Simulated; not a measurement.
**Optical response of a layer of MgVCl2O (model structure)**

Aim: how much light one layer of MgVCl2O (model structure) absorbs, and at which energies. The structure is a model built here, which may or may not match a known phase. The cell given below was relaxed beforehand with the program.

Method: DFT, PBE+U, plane-wave PAW, default files, scalar-relativistic, independent-particle optical response without local fields.

## Step 1: Set-up

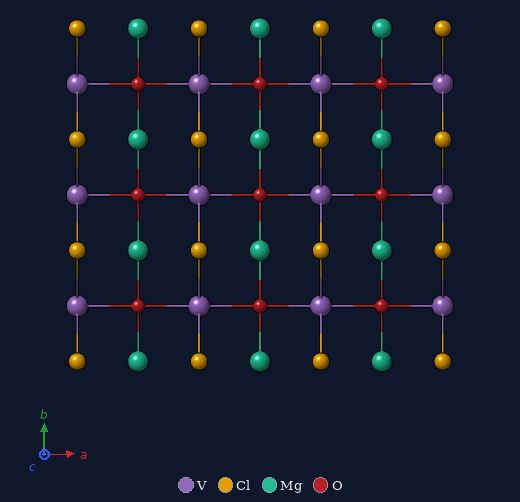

Start, viewed from above; vanadium purple, chlorine orange, magnesium teal, oxygen red. 3×3×1 cells are drawn. Some periodic images of atoms are drawn too.

The cell holds 5 atoms: 1 V, 2 Cl, 1 Mg and 1 O. Its edges and angles: a = 4.307 Å, b = 3.923 Å, c = 18.280 Å, α = 90.0°, β = 90.0°, γ = 90.0°. All Br replaced by Cl in a single layer of MgVBr2O. Vacuum lies along c.

## Step 2: Ground state and bands

The self-consistent density comes first; it also tells whether there is a gap, which decides the occupations and the need for a Drude term.

This step: DFT, PBE+U, plane-wave PAW, default files, scalar-relativistic, ground state.

File input.yaml:

```yaml
crystal:
  lattice:
    - [4.3067852224, -0.0001586052, 0.0]
    - [0.0001454605, 3.923106034, 0.0]
    - [0.0, 0.0, 18.28]
  atoms:
    - { symbol: V, position: [1.1068e-05, 0.500116762, 0.5], spin: 2.0 }
    - { symbol: Cl, position: [1.10634e-05, 0.0001164661, 0.4102158679] }
    - { symbol: Cl, position: [1.10726e-05, 0.0001170579, 0.5897841321] }
    - { symbol: Mg, position: [0.500011068, 0.000116762, 0.5] }
    - { symbol: O, position: [0.500011068, 0.500116762, 0.5] }
magnetization:
  spin_polarized: true
kpoints:
  mp_grid: { grid: [6, 7, 1] }
  band_path:
    path:
      - [0.0, 0.0, 0.0]
      - [-0.5, 0.0, 0.0]
      - [-0.5, -0.5, 0.0]
      - [0.0, -0.5, 0.0]
      - [0.0, 0.0, 0.0]
      - [-0.5, -0.5, 0.0]
    npoints: 12
scf:
  occupations: { method: fermi_dirac, width: 0.05 }
  n_extra_bands: 9
hamiltonian:
  xc: pbe
  pseudopotentials: { kind: paw }
  hubbard: [{ species: V, l: d, u_eff: 3.25 }]
output:
  forces: true
  stress: true
  populations: true
  write_bands: true
```

Launch:

```bash
$ dft run input.yaml --threads 4 --pin off --max-ram 8192MiB --backend cpu --events-out ev --progress --plain --runs-dir out
```

Numbers of over 12 decimals in the logs are rounded to 6 here.

What it wrote:

```text
Warning: the atoms were moved onto the symmetric positions of the space group found under crystal.symmetry.tolerance 1.0e-5 (fractional; no operation is sought that the atoms, as they stand in a round, miss by more than twice it, and no atom is moved by as much as it), and the run uses the moved positions. Before a round's move an operation carried an atom to 2.32e-6 Å from where it should land, the largest such dist [...]
V: projections on atomic orbitals take those of the free atom [Ne] 3s2 3p6 3d3 4s2, of charge +0.00 (hamiltonian.pseudopotentials.projection_atoms); the dataset's partial waves leave at most 5.8e-7 of an orbital's norm unspanned inside its sphere
Cl: projections on atomic orbitals take those of the free atom [Ne] 3s2 3p5, of charge +0.00 (hamiltonian.pseudopotentials.projection_atoms); the dataset's partial waves leave at most 2.1e-7 of an orbital's norm unspanned inside its sphere
Mg: projections on atomic orbitals take those of the free atom [He] 2s2 2p6 3s2, of charge +0.00 (hamiltonian.pseudopotentials.projection_atoms); the dataset's partial waves leave at most 2.0e-8 of an orbital's norm unspanned inside its sphere
O: projections on atomic orbitals take those of the free atom [He] 2s2 2p4, of charge +0.00 (hamiltonian.pseudopotentials.projection_atoms); the dataset's partial waves leave at most 1.9e-8 of an orbital's norm unspanned inside its sphere
scf.n_extra_bands = 9 over 22 filled bands (N_el = 43.0): the run solves 31 bands
Engine: dft, aarch64-unknown-linux-gnu
Pseudopotentials: kind: paw
Pseudopotential: V, paw, valence charge 13, recommended cutoff 420 eV (normal), V.paw
Pseudopotential: Cl, paw, valence charge 7, recommended cutoff 420 eV (normal), Cl.paw
Pseudopotential: Mg, paw, valence charge 10, recommended cutoff 420 eV (normal), Mg.paw
Pseudopotential: O, paw, valence charge 6, recommended cutoff 420 eV (normal), O.paw
Functional definition: PBE
  parameter kappa = 0.804
  parameter beta = 0.066725
  exchange = pbe_x(kappa = kappa, mu = beta*pi^2/3)
  correlation = pbe_c(beta = beta)
Crystal: 5 atoms, lattice volume = 308.858 Å³
Basis set: ecut = 420 eV, 6031 PW (Γ), exchange–correlation on 60×54×250 points (8 copies of the dense FFT grid, shifted against one another)
Bands: 31, of which v1, the nominal top of the filled ones, is band 22 counted from 1 (21 counted from 0)
Symmetry: 8 space group operations
Space group: Pmmm (ITA 47), of the structure as read, at distance tolerance 6.8e-5 Å
Magnetic group: BNS 47.249 (UNI 347), of the structure as read, at distance tolerance 6.8e-5 Å
k-points: 16 of 42
Non-local potential: V, projectors of the file, l = 0: 3, l = 1: 2, l = 2: 3, l = 3: 1
Non-local potential: Cl, projectors of the file, l = 0: 2, l = 1: 2, l = 2: 2
Non-local potential: Mg, projectors of the file, l = 0: 3, l = 1: 2, l = 2: 1
Non-local potential: O, projectors of the file, l = 0: 2, l = 1: 2, l = 2: 1
PAW form: soft (Blöchl's): semilocal exchange-correlation on the pseudo side does not see the compensation charge
PAW one-centre angular grid: V, 590 points (default); XC on 64 Gauss nodes
PAW one-centre angular grid: Cl, 110 points (default); XC on 64 Gauss nodes
PAW one-centre angular grid: Mg, 110 points (default); XC on 64 Gauss nodes
PAW one-centre angular grid: O, 110 points (default); XC on 64 Gauss nodes
Initial density: superposition of atomic densities (neutral atoms: chi_scale 0, normalization atom)
Starting moments: Σ|m| = 2 μB on 1 of 5 sites
Initial wavefunctions: pseudopotential atomic-orbital guess
Functional: x = pbe(κ = 0.804, μ = 0.219515), c = pbe(β = 0.066725)
SCF iter   1: F=—  HF=-7567.450300 eV  |F-HF|=—  |Δ(HF+E_count)|=         —  Δρ=3.27e-2 (↑3.27e-2 ↓2.70e-2)  dr2=9.71e0  dr2_m=6.93e-1  M=3.000 μB ∫|m|=3.166 μB  β_m=1.00  ethr=3.10e-3  ⟨swp⟩=10.4  Hψ=5726  notcnv=0  defer=10
preconditioner: auto → none  [metal: Δε(μ)=0.104 eV  Ē_g=11.049 eV  σ=0.050 eV  W_gap=0.46  n_scr=38 (ndim 8)  ℏωp=10.6 eV  f_vac=0.666  D(μ)=0.73/eV (n_scr^D=2)  sad-step TF]
SCF iter   2: F=—  HF=-7566.601548 eV  |F-HF|=—  |Δ(HF+E_count)|=   8.49e-1  Δρ=1.29e-2 (↑1.29e-2 ↓1.12e-2)  dr2=2.80e0  dr2_m=1.26e-2  M=3.000 μB ∫|m|=3.234 μB  β_m=1.00  ethr=3.10e-3  ⟨swp⟩=2.7  Hψ=1936  notcnv=0  defer=104
preconditioner: auto → Resta (q_TF=auto, 1.964 Å⁻¹)  ε∞=1.9  [insulator: Δε(μ)=1.051 eV  Ē_g=10.940 eV  σ=0.050 eV  W_gap=1.00  n_scr=38 (ndim 8)  ℏωp=10.6 eV  f_vac=0.665  D(μ)=0.00/eV (n_scr^D=0)  ε∞_Penn≈1.9  vacuum switching on, ρ_ref=8.7e-3 e/Å³]
spin=Collinear: Resta preconditioning applied to the charge; magnetization (m = ρ↑ − ρ↓) channel mixes plain (no charge-response kernel on spin).
SCF iter   3: F=—  HF=-7566.462731 eV  |F-HF|=—  |Δ(HF+E_count)|=   1.39e-1  Δρ=7.53e-3 (↑7.53e-3 ↓7.11e-3)  dr2=4.75e-1  dr2_m=3.28e-3  M=3.000 μB ∫|m|=3.205 μB  β_m=0.30  ethr=3.10e-3  ⟨swp⟩=2.6  Hψ=1918  notcnv=0  defer=103
SCF iter   4: F=—  HF=-7566.611646 eV  |F-HF|=—  |Δ(HF+E_count)|=   1.49e-1  Δρ=2.83e-3 (↑2.83e-3 ↓1.85e-3)  dr2=7.18e-2  dr2_m=3.24e-3  M=3.000 μB ∫|m|=3.176 μB  β_m=0.30  ethr=1.10e-3  ⟨swp⟩=2.8  Hψ=1706  notcnv=0  defer=103
SCF iter   5: F=—  HF=-7566.749423 eV  |F-HF|=—  |Δ(HF+E_count)|=   1.38e-1  Δρ=1.70e-3 (↑1.11e-3 ↓1.70e-3)  dr2=1.97e-2  dr2_m=1.27e-3  M=3.000 μB ∫|m|=3.167 μB  β_m=1.00  ethr=1.67e-4  ⟨swp⟩=2.9  Hψ=1653  notcnv=0  defer=106
SCF iter   6: F=—  HF=-7566.821096 eV  |F-HF|=—  |Δ(HF+E_count)|=   7.17e-2  Δρ=6.28e-4 (↑6.28e-4 ↓4.63e-4)  dr2=2.14e-3  dr2_m=8.66e-5  M=3.000 μB ∫|m|=3.153 μB  β_m=0.30  ethr=4.58e-5  ⟨swp⟩=2.3  Hψ=1821  notcnv=0  defer=97
SCF iter   7: F=—  HF=-7566.858892 eV  |F-HF|=—  |Δ(HF+E_count)|=   3.78e-2  Δρ=2.96e-4 (↑2.81e-4 ↓2.96e-4)  dr2=4.91e-4  dr2_m=8.82e-5  M=3.000 μB ∫|m|=3.147 μB  β_m=0.30  ethr=4.97e-6  ⟨swp⟩=2.1  Hψ=1332  notcnv=0  defer=97
Mixer restart at iter 7: flushing history
spin-set hold released at iteration 7 (site moments contracting): the magnetisation degrees of freedom join the quasi-Newton model from the next iteration; the mixer history was flushed
SCF iter   8: F=—  HF=-7566.877781 eV  |F-HF|=—  |Δ(HF+E_count)|=   1.89e-2  Δρ=3.03e-4 (↑3.03e-4 ↓1.70e-4)  dr2=1.82e-4  dr2_m=9.45e-5  M=3.000 μB ∫|m|=3.142 μB  β_m=0.65  ethr=1.14e-6  ⟨swp⟩=2.2  Hψ=1558  notcnv=0  defer=97
SCF iter   9: F=—  HF=-7566.898162 eV  |F-HF|=—  |Δ(HF+E_count)|=   2.04e-2  Δρ=4.83e-4 (↑4.23e-4 ↓4.83e-4)  dr2=2.03e-3  dr2_m=3.66e-5  M=3.000 μB ∫|m|=3.127 μB  β_m=0.51  ethr=4.22e-7  ⟨swp⟩=3.1  Hψ=2005  notcnv=0  defer=97
SCF iter  10: F=—  HF=-7566.897702 eV  |F-HF|=—  |Δ(HF+E_count)|=   4.60e-4  Δρ=1.21e-4 (↑1.21e-4 ↓6.47e-5)  dr2=1.17e-5  dr2_m=2.20e-5  M=3.000 μB ∫|m|=3.126 μB  β_m=0.74  ethr=4.22e-7  ⟨swp⟩=2.9  Hψ=1839  notcnv=0  defer=98
SCF iter  11: F=—  HF=-7566.897744 eV  |F-HF|=—  |Δ(HF+E_count)|=   4.15e-5  Δρ=4.42e-5 (↑4.42e-5 ↓3.17e-5)  dr2=5.15e-6  dr2_m=3.35e-6  M=3.000 μB ∫|m|=3.123 μB  β_m=0.87  ethr=2.72e-8  ⟨swp⟩=2.5  Hψ=1614  notcnv=0  defer=98
SCF iter  12: F=—  HF=-7566.897751 eV  |F-HF|=—  |Δ(HF+E_count)|=   6.58e-6  Δρ=2.49e-5 (↑2.49e-5 ↓1.45e-5)  dr2=5.74e-6  dr2_m=1.84e-7  M=3.000 μB ∫|m|=3.123 μB  β_m=0.71  ethr=1.20e-8  ⟨swp⟩=2.2  Hψ=1541  notcnv=0  defer=98
SCF iter  13: F=—  HF=-7566.897749 eV  |F-HF|=—  |Δ(HF+E_count)|=   1.19e-6  Δρ=7.29e-6 (↑7.29e-6 ↓3.54e-6)  dr2=1.12e-7  dr2_m=5.01e-8  M=3.000 μB ∫|m|=3.122 μB  β_m=0.80  ethr=1.20e-8  ⟨swp⟩=2.0  Hψ=1319  notcnv=0  defer=98
iter 14 met the thresholds in force, and the SCF goes on: an eigenvalue changes by 0.79 meV, over its tolerance of 0.50 meV (output.eigenvalues, Limitations)
SCF iter  14: F=-7566.897749 eV  HF=-7566.897749 eV  |F-HF|=5.51e-9  |Δ(HF+E_count)|=   1.48e-7  Δρ=3.73e-6 (↑3.73e-6 ↓1.32e-6)  dr2=3.67e-8  dr2_m=1.02e-8  M=3.000 μB ∫|m|=3.122 μB  β_m=0.84  ethr=2.33e-10  ⟨swp⟩=16.1  Hψ=5537  notcnv=0
SCF iter  15: F=-7566.897750 eV  HF=-7566.897750 eV  |F-HF|=1.64e-9  |Δ(HF+E_count)|=   3.27e-8  Δρ=8.53e-7 (↑8.53e-7 ↓6.24e-7)  dr2=5.06e-10  dr2_m=1.35e-9  M=3.000 μB ∫|m|=3.122 μB  ethr=8.54e-11  ⟨swp⟩=3.6  Hψ=3375  notcnv=0
SCF 1 converged in 15 iterations: F = -7566.897750 eV  dr2 = 5.06e-10
  greatest PAW one-centre occupation: 1.000 electrons in one spin orbital (limit 2), on the V atom at site 0 (counted from 0), in its partial waves of l = 1
NSCF: frozen V_eff on 61 k-points
SCF converged after 15 iterations
an eigenvalue changed by more than its tolerance at an iteration that met the thresholds in force, so the SCF went on 1 time: the last check found none over its tolerance
Magnetization: 3.0000 μB (23.0000 up, 20.0000 down)
Absolute magnetization: 3.1219 μB (∫|ρ↑−ρ↓|, with the PAW one-centre terms)
Spin contamination: 0.0095 ħ² per cell (⟨S²⟩ above its minimum at these occupations)
Per-site moments (μB) at R_I (Å): [(2.243021, 0.888274), (-0.00311303, 1.055017), (-0.00311303, 1.055017), (0.00215661, 0.809141), (0.032288, 0.809141)]
Free energy (F): -7566.897750 eV
Harris-Foulkes:  -7566.897750 eV  (|F-HF|=1.64e-9)
Internal energy: -7566.897750 eV  (E = F + TS)
E sigma→0 (E₀):  -7566.897750 eV
Fermi energy:    -0.437913 eV
--- Per-component energies (eV) ---
  E_band       = -1001.997370
  E_kinetic    = 908.679681
  E_local      = -23236.733329  (includes V_loc(G=0)·N_el)
  E_nonlocal   = 161.225512
  E_hartree    = 10984.493012
  E_xc         = -446.486614
  E_vxc        = -539.479332  (∫ρ·V_xc dr)
  E_hubbard    = 0.991764  (on-site DFT+U / exact-exchange correction)
  E_vhub       = -3.905760  (the Hubbard potential's part of the band-sum identity)
  E_paw        = -2886.025036  (= ΣΔE_a)
  E_vpaw       = -260.773216  (= ΣTr[D̂ρ^β])
  E_aug_tail   = 0.002909  (compensation charges beyond the density's cutoff)
  E_ewald      = 6946.954351
  E_smearing   = -0.000000  (= −TS)
  E_closure    = 0.000000  (closes the sum)
  Σ components = -7566.897750   (vs F -7566.897750, Δ=0.00e0)
--- Forces (eV/Å), atoms counted from 1 ---
  atom   1  V     -0.00000000     0.00000000     0.00000000
  atom   2  Cl     0.00000000    -0.00000000     0.00009858
  atom   3  Cl    -0.00000000     0.00000000    -0.00009858
  atom   4  Mg    -0.00000000     0.00000000     0.00000000
  atom   5  O      0.00000000    -0.00000000     0.00000000
  max |Σ_I F_I| component: 4.89e-24 eV/Å
--- Stress (GPa, compression-positive) ---
        0.006733      -0.000000       0.000000
       -0.000000       0.006095      -0.000000
        0.000000      -0.000000      -0.000139
  P = ⅓ Tr σ = 0.0042 GPa (0.042 kbar)
--- Band table (eV; the first three rows and the last of 32) ---
  k-point 0 ↑: bands = [... 18 lower, -4.2813, -4.1117, -3.7686, -3.2727, -2.8690, 0.8902, 1.0562, 1.1664, ... 5 higher]
  k-point 1 ↑: bands = [... 18 lower, -4.5007, -3.9924, -3.5543, -3.1911, -2.9670, 0.9881, 1.0290, 1.3329, ... 5 higher]
  k-point 2 ↑: bands = [... 18 lower, -4.7972, -3.8122, -3.2658, -3.2377, -3.2105, 0.8841, 1.1288, 2.1337, ... 5 higher]
  k-point 15 ↓: bands = [... 18 lower, -4.7328, -4.1948, 2.2686, 2.3313, 2.4764, 3.1912, 3.5066, 3.6831, ... 5 higher]
Occupation matrices written to <dir>
--- Löwdin populations: 5 sites ---
  site symbol       q [e]    m [muB]
     0      V     12.0552     2.9488
     1     Cl      7.4965    -0.0115
     2     Cl      7.4965    -0.0115
     3     Mg      8.4360     0.0015
     4      O      7.2295     0.0357
  spilling = 0.006654 (of n_electrons = 43.000000)
```

Elapsed: 15 s, on 4 threads of Arm Neoverse V2, shared host; peak memory 1.1 GiB; 54 s of CPU time.

The column dr2 measures how far the density is from self-consistency, as an energy; F and HF (Harris–Foulkes) agree once it is small.

Read-outs, printed or worked out from the files:

| Quantity | Value |
| --- | --- |
| free energy | -7566.8977 eV |
| Fermi energy | -0.4379 eV |
| gap by band count | 2.614 eV |
| magnetization | 3.000 μB |
| absolute magnetization | 3.122 μB |
| site moments | 2.243, -0.003113, -0.003113, 0.002157, 0.03229 μB |
| electrons | 43 |
| symmetry operations | 8 |
| gap on the k-mesh | 2.614 eV |
| gap on the path | 2.614 eV |

There is a gap, 2.61 eV on the path, so no carriers' term is needed.

Both spins together. Electronic bands along the path, in eV, zero at the Fermi level; v1 is the highest filled band, c1 the lowest empty one:

| point | v4 | v3 | v2 | v1 | c1 | c2 | c3 | c4 |
| --- | --- | --- | --- | --- | --- | --- | --- | --- |
| Γ | -3.57 | -3.33 | -2.83 | -2.43 | 1.33 | 1.49 | 1.50 | 1.60 |
| X | -3.11 | -2.79 | -1.83 | -1.29 | 1.62 | 2.05 | 2.30 | 2.86 |
| S | -3.80 | -3.01 | -1.92 | -1.30 | 1.46 | 2.45 | 2.68 | 2.80 |
| Y | -3.19 | -3.04 | -3.04 | -2.63 | 1.44 | 1.61 | 2.18 | 2.55 |
| Γ | -3.57 | -3.33 | -2.83 | -2.43 | 1.33 | 1.49 | 1.50 | 1.60 |
| S | -3.80 | -3.01 | -1.92 | -1.30 | 1.46 | 2.45 | 2.68 | 2.80 |

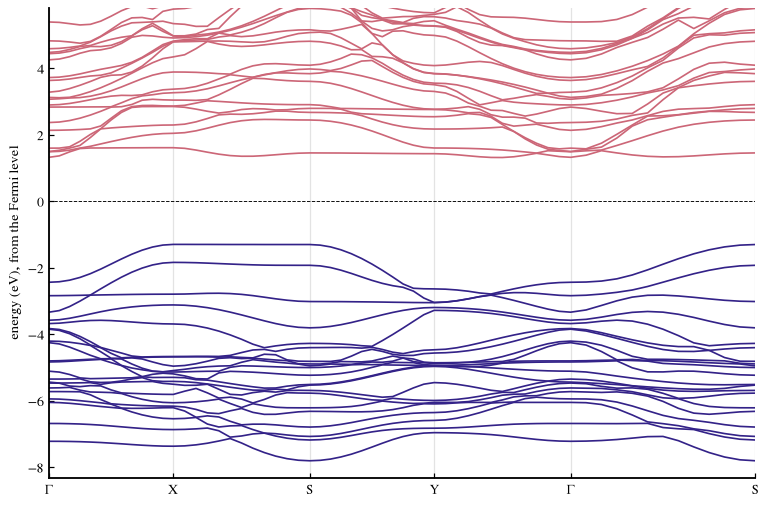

Electronic bands along the path; lines of filled and empty bands in two colours.

(Continued in part 2 of 2.)

[Logs are printed without paths, hosts, clocks, repeated set-up lines and the standing remarks that a program may print on its own settings, such as how far it seeks lower states.]

[Hosts, paths, dates, database ids (printed as entryN), source tags and the programs' standing remarks are cut or masked in the printed files.]
